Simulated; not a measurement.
# C₂H₄FGeNO: one molecule under many settings

Aim: run C₂H₄FGeNO under a spread of inputs, and see what each costs and gives.

Program: an electronic-structure code, Gaussian basis. Level of theory: the settings change from run to run. These are calculated values, not measurements.

### Step 1. The relaxed structure

The geometry comes from an earlier relaxation with PBE0-D4 in a triple-zeta def2 set; it is a stationary point, not always the lowest conformer.

SMILES `[OH][GeH]1[NH]C=[C]1F`, 10 atoms, charge 0, spin multiplicity 1.

Atoms are counted from 1 here; the program's logs count them from 0.

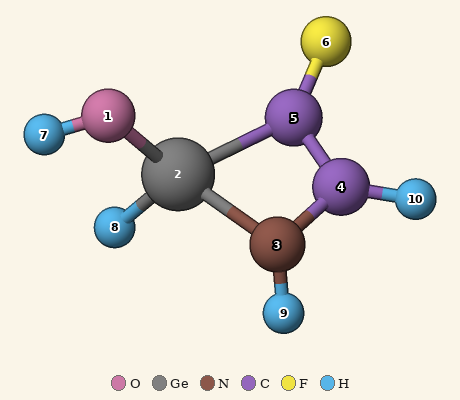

The geometry (oxygen pink, germanium grey, nitrogen brown, carbon purple, fluorine yellow, hydrogen blue); atoms are numbered from 1 in the order of the file.

Geometry (Å):

```mol
C2H4FGeNO
  3D, bonds by distance, orders not assigned

 10 10  0  0  0  0  0  0  0  0999 V2000
   -1.7428   -1.5263   -0.1185 O   0  0
   -0.2676   -0.6456   -0.5225 Ge  0  0
    0.8624   -0.2658    0.9588 N   0  0
    0.6795    1.1248    0.7018 C   0  0
   -0.2364    1.2681   -0.2669 C   0  0
   -0.8443    2.3730   -0.6825 F   0  0
   -1.8079   -2.3711   -0.5689 H   0  0
    0.4142   -1.3355   -1.7190 H   0  0
    1.8335   -0.5592    0.9384 H   0  0
    1.1924    1.8865    1.2824 H   0  0
  1  2  8  0
  2  3  8  0
  3  4  8  0
  4  5  8  0
  5  6  8  0
  1  7  8  0
  2  8  8  0
  3  9  8  0
  4 10  8  0
  2  5  8  0
M  END
```

### Step 2. wPBEh/x2c-TZVPPall

This run has atoms shaken by 0.15 Å, a grid of angular degree 47, high accuracy.

in.yaml reads:

```yaml
crystal:
  periodic: [false, false, false]
  atoms:
    - {symbol: O, position_ang: [-1.475202, -1.376382, 0.180186]}
    - {symbol: Ge, position_ang: [-0.273560, -0.753266, -0.668527]}
    - {symbol: N, position_ang: [0.888252, -0.197086, 0.767182]}
    - {symbol: C, position_ang: [0.424084, 1.069370, 0.721665]}
    - {symbol: C, position_ang: [-0.375317, 1.111688, -0.228381]}
    - {symbol: F, position_ang: [-0.622728, 2.345367, -0.763350]}
    - {symbol: H, position_ang: [-1.954407, -2.477009, -0.475945]}
    - {symbol: H, position_ang: [0.323736, -1.409782, -1.704413]}
    - {symbol: H, position_ang: [1.585811, -0.659780, 1.148316]}
    - {symbol: H, position_ang: [1.164547, 1.747637, 1.198774]}
basis:
  gaussian: {orbitals: x2c-TZVPPall, final_grid: {core_spheres: 20, valence_spheres: 16, degree: 47}}
hamiltonian: {xc: {name: wPBEh}}
accuracy: high
```

On the command line:

```
> dft run in.yaml --threads 4 --pin off --events-out ev --progress --plain --max-ram 10444MiB
```

The program printed:

```text
Functional definition: wPBEh
  name "wPBEh"
  cite "Heyd, Scuseria & Ernzerhof, J. Chem. Phys. 118, 8207 (2003) doi:10.1063/1.1564060"
  cite "Krukau, Vydrov, Izmaylov & Scuseria, J. Chem. Phys. 125, 224106 (2006) doi:10.1063/1.2404663"
  cite "Heyd & Scuseria, J. Chem. Phys. 120, 7274 (2004) doi:10.1063/1.1668634"
  cite "Ernzerhof & Perdew, J. Chem. Phys. 109, 3313 (1998) doi:10.1063/1.476928"
  cite "Perdew, Burke & Ernzerhof, Phys. Rev. Lett. 77, 3865 (1996) doi:10.1103/PhysRevLett.77.3865"
  parent pbe
  parameter a = 0.25
  parameter omega = 0.11/bohr
  exchange = wpbe_x - a*pbe_x_sr(omega) + a*exact_x_sr(omega)
  correlation = pbe_c
4500 factors; integrals over basis functions are off by at most 4.3e-8 eV
110 factors; integrals over basis functions are off by at most 1.4e-9 eV
mean field evaluation 1: about -65475.3017 eV, gradient 9.4e1 eV
mean field evaluation 2: about -65384.6374 eV, gradient 2.0e2 eV
mean field evaluation 4: about -65490.9704 eV, gradient 2.6e1 eV
mean field evaluation 8: about -65492.1989 eV, gradient 7.8e-1 eV
mean field evaluation 16: about -65492.4373 eV, gradient 1.9e-3 eV
mean field -65492.43733657 eV, -2406.8026797504 hartree, gradient 3.0e-8 eV, S^2 0.000000; 0 other end points of the search recorded, 0 dependent functions left out
reference -65492.43734045 eV, -2406.8026798931 hartree; 36, 36 occupied and 223, 223 virtual orbitals, 4500 factors
Total energy: -65492.43734045 eV, -2406.8026798931 hartree
Relativity: scalar
```

Wall time 17 s (4 threads of Arm Neoverse V1, shared host); peak memory 2.1 GiB.

### Step 3. RPBE/cc-pVTZ

Set apart from the defaults: multiplicity 3.

in.yaml reads:

```yaml
crystal:
  periodic: [false, false, false]
  atoms:
    - {symbol: O, position_ang: [-1.742807, -1.526341, -0.118461]}
    - {symbol: Ge, position_ang: [-0.267570, -0.645648, -0.522537]}
    - {symbol: N, position_ang: [0.862353, -0.265841, 0.958782]}
    - {symbol: C, position_ang: [0.679485, 1.124825, 0.701820]}
    - {symbol: C, position_ang: [-0.236441, 1.268070, -0.266882]}
    - {symbol: F, position_ang: [-0.844349, 2.372957, -0.682451]}
    - {symbol: H, position_ang: [-1.807896, -2.371134, -0.568884]}
    - {symbol: H, position_ang: [0.414203, -1.335500, -1.719043]}
    - {symbol: H, position_ang: [1.833503, -0.559201, 0.938383]}
    - {symbol: H, position_ang: [1.192418, 1.886514, 1.282370]}
basis:
  gaussian: {orbitals: cc-pVTZ}
magnetization: {spin_polarized: true, initial_magnetization: 2}
hamiltonian: {xc: {name: RPBE}}
output: {forces: true}
```

Same command.

The program printed, cut to the lines that bear on the results:

```text
Functional definition: RPBE
  name "RPBE"
  cite "Hammer, Hansen & Nørskov, Phys. Rev. B 59, 7413 (1999) doi:10.1103/PhysRevB.59.7413"
  cite "Perdew, Burke & Ernzerhof, Phys. Rev. Lett. 77, 3865 (1996) doi:10.1103/PhysRevLett.77.3865"
[...]
1413 factors; their error is unknown
[...]
mean field -64907.86625627 eV, -2385.3200887859 hartree, gradient 2.7e-5 eV, S^2 2.005733; 2 other end points of the search recorded, 0 dependent functions left out
[...]
reference -64907.86629932 eV, -2385.3200903679 hartree; 37, 35 occupied and 212, 214 virtual orbitals, 1413 factors
Total energy: -64907.86629932 eV, -2385.3200903679 hartree
Atom 0 at    -1.742807    -1.526341    -0.118461 Å, force    -0.876091     0.085591     0.611019 eV/Å
Atom 1 at    -0.267570    -0.645648    -0.522537 Å, force    -0.360854    -0.014151    -1.120290 eV/Å
Atom 2 at     0.862353    -0.265841     0.958782 Å, force    -0.110378     1.140491    -1.127060 eV/Å
Atom 3 at     0.679485     1.124825     0.701820 Å, force     5.414657     0.727199     6.549870 eV/Å
Atom 4 at    -0.236441     1.268070    -0.266882 Å, force    -4.527261    -1.212890    -5.048460 eV/Å
Atom 5 at    -0.844349     2.372957    -0.682451 Å, force    -0.037596     0.523052     0.129502 eV/Å
Atom 6 at    -1.807896    -2.371134    -0.568884 Å, force    -0.041632    -0.715769    -0.393377 eV/Å
Atom 7 at     0.414203    -1.335500    -1.719043 Å, force     0.106348    -0.329309    -0.218211 eV/Å
Atom 8 at     1.833503    -0.559201     0.938383 Å, force     0.281437    -0.228764     0.569769 eV/Å
Atom 9 at     1.192418     1.886514     1.282370 Å, force     0.151369     0.024550     0.047239 eV/Å
Dipole moment:     0.455816    -0.266008    -0.144248 e Å
```

Wall time 6.5 s (4 threads of Arm Neoverse V1, shared host); peak memory 0.45 GiB.

Largest force 8.529 eV/Å, dipole 2.63 D, ⟨S²⟩ 2.006.

### Step 4. HSE06/6-31G

Changes to in.yaml since step 3:

```diff
@@ -14,5 +14,3 @@
 basis:
-  gaussian: {orbitals: cc-pVTZ}
-magnetization: {spin_polarized: true, initial_magnetization: 2}
-hamiltonian: {xc: {name: RPBE}}
-output: {forces: true}
+  gaussian: {orbitals: 6-31G}
+hamiltonian: {xc: {name: HSE06}}
```

The command is unchanged.

The program printed, cut to the lines that bear on the results:

```text
Functional definition: HSE06
  name "HSE06"
  cite "Heyd, Scuseria & Ernzerhof, J. Chem. Phys. 118, 8207 (2003) doi:10.1063/1.1564060"
  cite "Krukau, Vydrov, Izmaylov & Scuseria, J. Chem. Phys. 125, 224106 (2006) doi:10.1063/1.2404663"
  cite "Heyd & Scuseria, J. Chem. Phys. 120, 7274 (2004) doi:10.1063/1.1668634"
  cite "Ernzerhof & Perdew, J. Chem. Phys. 109, 3313 (1998) doi:10.1063/1.476928"
  cite "Perdew, Burke & Ernzerhof, Phys. Rev. Lett. 77, 3865 (1996) doi:10.1103/PhysRevLett.77.3865"
  parent pbe
[...]
  # The whole range is PBE's own exchange, as in plane waves. The composition of these papers is wPBEh.
[...]
917 factors; integrals over basis functions are off by at most 3.2e-4 eV
110 factors; integrals over basis functions are off by at most 2.2e-7 eV
[...]
mean field -64881.41070067 eV, -2384.3478650498 hartree, gradient 1.8e-5 eV, S^2 0.000000; 0 other end points of the search recorded, 0 dependent functions left out
reference -64881.41073661 eV, -2384.3478663706 hartree; 36, 36 occupied and 46, 46 virtual orbitals, 917 factors
Total energy: -64881.41073661 eV, -2384.3478663706 hartree
```

It took 1.4 s on 4 threads of Arm Neoverse V1, shared host.

### Step 5. r2SCANh/pcseg-2

Options: D3(BJ) dispersion.

Changes to in.yaml since step 4:

```diff
@@ -14,3 +14,4 @@
 basis:
-  gaussian: {orbitals: 6-31G}
-hamiltonian: {xc: {name: HSE06}}
+  gaussian: {orbitals: pcseg-2}
+hamiltonian: {xc: {name: r2SCANh}, dispersion: d3bj}
+output: {forces: true}
```

Same command.

The program printed, cut to the lines that bear on the results:

```text
Warning: the engine holds no damping parameters fitted to this dispersion correction and functional, so the run takes those fitted to r2scanh beside the three-body term, which d3bj leaves out (hamiltonian.dispersion, under Limitations)
Functional definition: r2SCANh
  name "r2SCANh"
  cite "Bursch, Neugebauer, Ehlert & Grimme, J. Chem. Phys. 156, 134105 (2022) doi:10.1063/5.0086040"
  cite "Furness, Kaplan, Ning, Perdew & Sun, J. Phys. Chem. Lett. 11, 8208 (2020) doi:10.1021/acs.jpclett.0c02405"
  cite "Furness, Kaplan, Ning, Perdew & Sun, J. Phys. Chem. Lett. 11, 9248 (2020) doi:10.1021/acs.jpclett.0c03077"
  parent r2scan
[...]
1361 factors; their error is unknown
[...]
mean field -64909.46840532 eV, -2385.3789666774 hartree, gradient 8.5e-5 eV, S^2 0.000000; 0 other end points of the search recorded, 0 dependent functions left out
[...]
reference -64909.46841883 eV, -2385.3789671740 hartree; 36, 36 occupied and 213, 213 virtual orbitals, 1361 factors
Total energy: -64909.52939384 eV, -2385.3812079645 hartree
Atom 0 at    -1.742807    -1.526341    -0.118461 Å, force     0.073021    -0.074773    -0.067251 eV/Å
Atom 1 at    -0.267570    -0.645648    -0.522537 Å, force    -0.007069    -0.034826    -0.080187 eV/Å
Atom 2 at     0.862353    -0.265841     0.958782 Å, force     0.069036    -0.112662     0.021718 eV/Å
Atom 3 at     0.679485     1.124825     0.701820 Å, force     0.042983     0.142704     0.042732 eV/Å
Atom 4 at    -0.236441     1.268070    -0.266882 Å, force     0.028381    -0.134125    -0.004741 eV/Å
Atom 5 at    -0.844349     2.372957    -0.682451 Å, force    -0.058267     0.112489    -0.022337 eV/Å
Atom 6 at    -1.807896    -2.371134    -0.568884 Å, force     0.000404     0.112910     0.065557 eV/Å
Atom 7 at     0.414203    -1.335500    -1.719043 Å, force    -0.039189     0.037861     0.086982 eV/Å
Atom 8 at     1.833503    -0.559201     0.938383 Å, force    -0.072953     0.024679     0.003731 eV/Å
Atom 9 at     1.192418     1.886514     1.282370 Å, force    -0.036348    -0.074257    -0.046205 eV/Å
Dipole moment:     0.432294    -0.405505    -0.273074 e Å
```

It took 7.5 s on 4 threads of Arm Neoverse V1, shared host; peak memory 0.77 GiB.

Largest force 0.155 eV/Å, dipole 3.13 D.

### Step 6. RPA/aug-pcseg-2

Changes to in.yaml since step 5:

```diff
@@ -14,4 +14,4 @@
 basis:
-  gaussian: {orbitals: pcseg-2}
-hamiltonian: {xc: {name: r2SCANh}, dispersion: d3bj}
-output: {forces: true}
+  gaussian: {orbitals: aug-pcseg-2}
+hamiltonian: {xc: {name: PBE0}}
+correlation: {method: rpa}
```

Launched as before.

The program printed, cut to the lines that bear on the results:

```text
Functional definition: PBE0
  name "PBE0"
  cite "Adamo & Barone, J. Chem. Phys. 110, 6158 (1999) doi:10.1063/1.478522"
  cite "Perdew, Burke & Ernzerhof, Phys. Rev. Lett. 77, 3865 (1996) doi:10.1103/PhysRevLett.77.3865"
  parent pbe
[...]
2387 factors; integrals over basis functions are off by at most 9.3e-4 eV
[...]
mean field -64898.72135413 eV, -2384.9840198311 hartree, gradient 6.4e-6 eV, S^2 0.000000; 0 other end points of the search recorded, 0 dependent functions left out
14 core orbitals not correlated: weight in the atoms' cores, before any rotation towards them, 1.000 or more for the frozen orbitals, at most 0.000 for the correlated occupied ones
reference -64823.66075793 eV, -2382.2255937987 hartree; 22, 22 occupied and 345, 345 virtual orbitals, 2387 factors
Total energy: -64869.82446902 eV, -2383.9220788901 hartree
```

Wall time 25 s (4 threads of Arm Neoverse V1, shared host); peak memory 2.2 GiB.

(Part 1 of 2 ends here.)
